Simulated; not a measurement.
**Run report: AlCu3, single-point calculation**

The run: single-point calculation of AlCu3 (Fm-3m, 4 atoms in the cell). Method and program: DFT PBE, scalar-relativistic, plane waves, PAW; levels and slopes on a dense k mesh at the converged density, no spin polarisation.

The structure derives from a Materials Project entry. Figures and captions count atoms from 1; the log counts them from 0 in places.

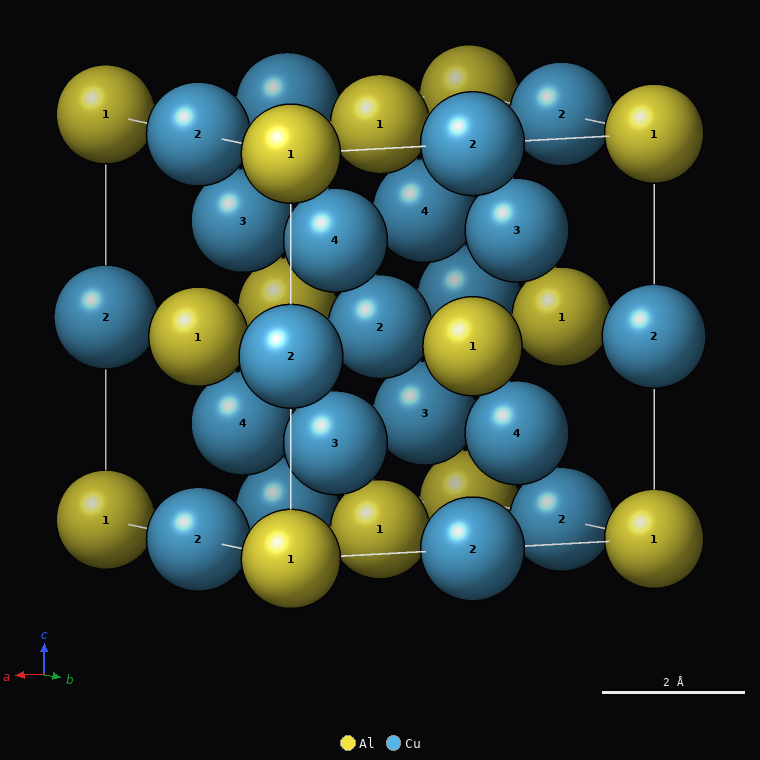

Fig. 1: The input geometry (spheres-only view of the cell 4 times as large as that of the calculation, set on its symmetry axes, seen at an oblique angle; atoms are numbered from 1 in the order of the input).

Input
```yaml
crystal:
  lattice:
    - [0.0, 2.88801099, 2.88801099]
    - [2.88801099, 0.0, 2.88801099]
    - [2.88801099, 2.88801099, 0.0]
  atoms:
    - { symbol: Al, position: [0.0, 0.0, 0.0] }
    - { symbol: Cu, position: [0.5, 0.5, 0.5] }
    - { symbol: Cu, position: [0.25, 0.25, 0.25] }
    - { symbol: Cu, position: [0.75, 0.75, 0.75] }
basis:
  ecutwfc: 420
kpoints:
  mp_grid: { grid: [12, 12, 12] }
hamiltonian:
  xc: pbe
scf:
  occupations: { method: gaussian, width: 0.05 }
output:
  forces: true
  eigenvalues: true
  eigenstates:
    nscf_kmesh: { grid: [34, 34, 34] }
    top_band: c6
    de_dk: true
    localisation: true
  stress: true
checkpoint:
  write: ck
  compress: false
  write_wavefunctions: false
  write_every: 100000
```

Machine: 1 thread of AMD EPYC (Zen 3), 16 GiB of memory available, shared host.

Launched with:
```bash
dft run input.yaml --threads 1 --pin off --max-ram 3072MiB --backend cpu --events-out ev --progress --plain --runs-dir out
```

Output
```
Engine: dft, x86_64-unknown-linux-gnu
Pseudopotentials: kind: paw
Pseudopotential: Al, paw, valence charge 3, recommended cutoff 420 eV (normal), Al.paw
Pseudopotential: Cu, paw, valence charge 19, recommended cutoff 420 eV (normal), Cu.paw
Functional definition: PBE
  parameter kappa = 0.804
  parameter beta = 0.06672455060314922
  exchange = pbe_x(kappa = kappa, mu = beta*pi^2/3)
  correlation = pbe_c(beta = beta)
Crystal: 4 atoms, lattice volume = 48.176 Å³
Basis set: ecut = 420 eV, 941 PW (Γ), exchange–correlation on 60×60×60 points (8 copies of the dense FFT grid, shifted against one another)
Bands: 36, of which v1, the nominal top of the filled ones, is band 30 counted from 1 (29 counted from 0)
Symmetry: 48 space group operations
Space group: Fm-3m (ITA 225), of the structure as read, at distance tolerance 3.6e-5 Å
k-points: 72 of 1728
Non-local potential: Al, projectors of the file, l = 0: 2, l = 1: 2, l = 2: 1
Non-local potential: Cu, projectors of the file, l = 0: 3, l = 1: 2, l = 2: 3, l = 3: 1
PAW form: soft (Blöchl's): semilocal exchange-correlation on the pseudo side does not see the compensation charge
PAW one-centre angular grid: Al, 110 points (default); XC on 64 Gauss nodes
PAW one-centre angular grid: Cu, 590 points (default); XC on 64 Gauss nodes
Initial density: superposition of atomic densities (neutral atoms: chi_scale 0, normalization atom), corrected by the library's trained network
Initial wavefunctions: pseudopotential atomic-orbital guess
Functional: x = pbe(κ = 0.804, μ = 0.2195149727645171), c = pbe(β = 0.06672455060314922)
SCF iter   1: F=—  HF=-20413.669271 eV  |F-HF|=—  |Δ(HF+E_count)|=         —  Δρ=4.20e-3  dr2=6.33e-3  ethr=1.77e-3  ⟨swp⟩=5.4  Hψ=8982  notcnv=0  defer=17
preconditioner: auto → Kerker (q_TF=auto, 2.830 Å⁻¹)  [metal: Δε(μ)=0.029 eV  Ē_g=8.929 eV  σ=0.050 eV  W_gap=0.30  n_scr=14 (ndim 8)  ℏωp=32.1 eV  f_vac=0.000  D(μ)=1.00/eV (n_scr^D=8)]
SCF iter   2: F=—  HF=-20413.668543 eV  |F-HF|=—  |Δ(HF+E_count)|=   7.28e-4  Δρ=8.64e-4  dr2=4.12e-4  ethr=1.06e-5  ⟨swp⟩=2.0  Hψ=4409  notcnv=0  defer=30
SCF iter   3: F=—  HF=-20413.668485 eV  |F-HF|=—  |Δ(HF+E_count)|=   5.80e-5  Δρ=7.05e-4  dr2=2.98e-4  ethr=6.87e-7  ⟨swp⟩=2.6  Hψ=4079  notcnv=0  defer=30
SCF iter   4: F=—  HF=-20413.668440 eV  |F-HF|=—  |Δ(HF+E_count)|=   4.47e-5  Δρ=1.57e-4  dr2=1.14e-5  ethr=4.96e-7  ⟨swp⟩=2.1  Hψ=3177  notcnv=0  defer=30
SCF iter   5: F=—  HF=-20413.668422 eV  |F-HF|=—  |Δ(HF+E_count)|=   1.75e-5  Δρ=6.54e-5  dr2=1.45e-6  ethr=1.89e-8  ⟨swp⟩=2.0  Hψ=4491  notcnv=0  defer=30
SCF iter   6: F=—  HF=-20413.668429 eV  |F-HF|=—  |Δ(HF+E_count)|=   6.84e-6  Δρ=3.23e-5  dr2=3.58e-7  ethr=2.42e-9  ⟨swp⟩=2.1  Hψ=3746  notcnv=0  defer=30
SCF iter   7: F=—  HF=-20413.668429 eV  |F-HF|=—  |Δ(HF+E_count)|=   8.43e-8  Δρ=9.34e-6  dr2=5.72e-8  ethr=5.97e-10  ⟨swp⟩=2.1  Hψ=3992  notcnv=0  defer=30
SCF iter   8: F=—  HF=-20413.668429 eV  |F-HF|=—  |Δ(HF+E_count)|=   1.75e-8  Δρ=2.42e-6  dr2=3.83e-9  ethr=9.53e-11  ⟨swp⟩=2.2  Hψ=3850  notcnv=0  defer=30
SCF iter   9: F=—  HF=-20413.668429 eV  |F-HF|=—  |Δ(HF+E_count)|=   1.55e-9  Δρ=7.67e-7  dr2=3.20e-10  ethr=6.39e-12  ⟨swp⟩=2.0  Hψ=3760  notcnv=0  defer=30
SCF iter  10: F=—  HF=-20413.668429 eV  |F-HF|=—  |Δ(HF+E_count)|=  1.20e-10  Δρ=1.91e-7  dr2=1.97e-11  ethr=1.00e-12  ⟨swp⟩=2.0  Hψ=2582  notcnv=0  defer=30
SCF iter  11: F=-20413.668429 eV  HF=-20413.668429 eV  |F-HF|=0.00e0  |Δ(HF+E_count)|=  3.64e-12  Δρ=5.99e-8  dr2=1.45e-12  ethr=1.00e-12  ⟨swp⟩=8.2  Hψ=11792  notcnv=0
SCF 1 converged in 11 iterations: F = -20413.668429 eV  dr2 = 1.45e-12
  greatest PAW one-centre occupation: 1.000 electrons in one spin orbital (limit 2), on the Cu atom at site 1 (counted from 0), in its partial waves of l = 0
```

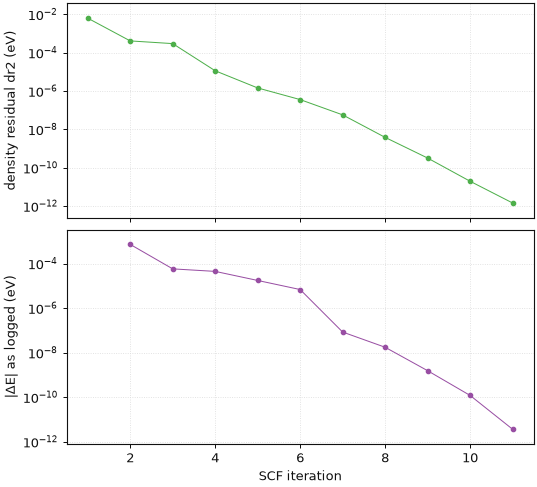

Fig. 2: Convergence of the self-consistent field: density residual dr2 and size of the energy change against the SCF iteration. The residual falls at every step.

```
NSCF: frozen V_eff on 1059 k-points
SCF converged after 11 iterations
Free energy (F): -20413.668429 eV
Harris-Foulkes:  -20413.668429 eV  (|F-HF|=0.00e0)
Internal energy: -20413.667202 eV  (E = F + TS)
E sigma→0 (E₀):  -20413.667815 eV
Entropy (-TS):   -0.001227 eV (-0.307 meV/atom)
Fermi energy:    15.396167 eV
--- Per-component energies (eV) ---
  E_band       = -1152.854972
  E_kinetic    = 925.688240
  E_local      = -13885.368326  (includes V_loc(G=0)·N_el)
  E_nonlocal   = 1175.757906
  E_hartree    = 6181.645374
  E_xc         = -310.877093
  E_vxc        = -379.015358  (∫ρ·V_xc dr)
  E_paw        = -5452.750986  (= ΣΔE_a)
  E_vpaw       = -1353.209148  (= ΣTr[D̂ρ^β])
  E_aug_tail   = 0.000877  (compensation charges beyond the density's cutoff)
  E_ewald      = -9047.763195
  E_smearing   = -0.001227  (= −TS)
  E_closure    = 0.000000  (closes the sum)
  Σ components = -20413.668429   (vs F -20413.668429, Δ=0.00e0)
--- Forces (eV/Å), atoms counted from 1 ---
  atom   1  Al    -0.00000000    -0.00000000    -0.00000000
  atom   2  Cu     0.00000000     0.00000000    -0.00000000
  atom   3  Cu    -0.00000000    -0.00000000     0.00000000
  atom   4  Cu     0.00000000     0.00000000    -0.00000000
  max |Σ_I F_I| component: 1.85e-17 eV/Å
--- Stress (GPa, compression-positive) ---
        5.893873       0.000000       0.000000
       -0.000000       5.893873       0.000000
        0.000000      -0.000000       5.893873
  P = ⅓ Tr σ = 5.8939 GPa (58.939 kbar)
--- Band table (eV; the first three rows and the last of 72) ---
  k-point 0: bands = ["-97.7791", "-97.7768", "-97.4572", "-55.1509", "-55.1509", "-55.1509", "-55.1426", "-55.1426", "-55.1426", "-54.8252", "-54.8252", "-54.8252", "4.7771", "10.7242", "10.7242", "10.8099", "10.8099", "10.8099", "11.6525", "11.6525", "11.6525", "12.6744", "12.6744", "12.6744", "12.8524", "12.8524", "12.9728", "12.9728", "19.1741", "19.1741", "19.1741", "19.5750", "19.5750", "19.5750", "20.5440", "21.9562"]
  k-point 1: bands = ["-97.7791", "-97.7768", "-97.4572", "-55.1511", "-55.1508", "-55.1508", "-55.1428", "-55.1428", "-55.1424", "-54.8253", "-54.8252", "-54.8252", "4.8736", "10.6951", "10.6951", "10.7695", "10.8814", "10.8814", "11.6441", "11.6441", "11.6563", "12.5992", "12.6156", "12.6156", "12.8867", "12.8867", "12.9655", "12.9655", "17.7979", "18.7708", "18.7708", "19.8165", "20.0335", "20.0335", "21.1512", "21.9537"]
  k-point 2: bands = ["-97.7789", "-97.7769", "-97.4572", "-55.1512", "-55.1505", "-55.1505", "-55.1432", "-55.1432", "-55.1421", "-54.8255", "-54.8250", "-54.8250", "5.1610", "10.6492", "10.6849", "10.6849", "11.0109", "11.0109", "11.6222", "11.6227", "11.6227", "12.4147", "12.4932", "12.4932", "12.9201", "12.9201", "12.9629", "12.9629", "16.2322", "18.3482", "18.3482", "19.6005", "20.2675", "20.2675", "21.4668", "21.8322"]
  k-point 71: bands = ["-97.7778", "-97.7778", "-97.4574", "-55.1566", "-55.1525", "-55.1477", "-55.1477", "-55.1388", "-55.1388", "-54.8256", "-54.8256", "-54.8236", "8.8241", "9.6815", "9.6815", "10.2006", "11.4787", "11.5260", "11.5582", "11.5582", "11.8137", "11.8137", "12.2354", "12.3812", "12.9063", "12.9063", "13.0693", "13.0850", "13.2523", "13.4596", "13.4596", "21.0079", "21.0079", "21.0753", "21.1569", "26.5882"]
--- Fermi surface from the table of eigenstates, both spin states counted (twice the sheets' area in a run without spin) ---
  How far the three rows differ hints at the mesh's error and does not bound it.
  reading                E - E_F (eV)   area (Å⁻²)  resistivity times mean free path along x, y, z (Ω·m²), under one mean free path over the surface
  by tetrahedra                0.0721       42.770  7.1478e-16  7.1478e-16  7.1478e-16
  by the states' slopes        0.0719       42.782  7.1459e-16  7.1459e-16  7.1459e-16
  on every second point        0.0724       42.318  7.2241e-16  7.2241e-16  7.2241e-16
```

Results in brief

| quantity | value |
| --- | --- |
| outcome | converged |
| space group (tolerance 0.01 Å) | Fm-3m (225) |
| electrons treated | 60 |
| free energy | −20413.6684 eV |
| Fermi energy | 15.396 eV |
| pressure | 5.89 GPa |
| largest force (length of the vector) | under 0.001 eV/Å |
| wall time | 57 s |
| peak memory | 1 GiB |

Remarks

The cell is under a pressure of 5.9 GPa at this level, so it is not at its equilibrium volume.
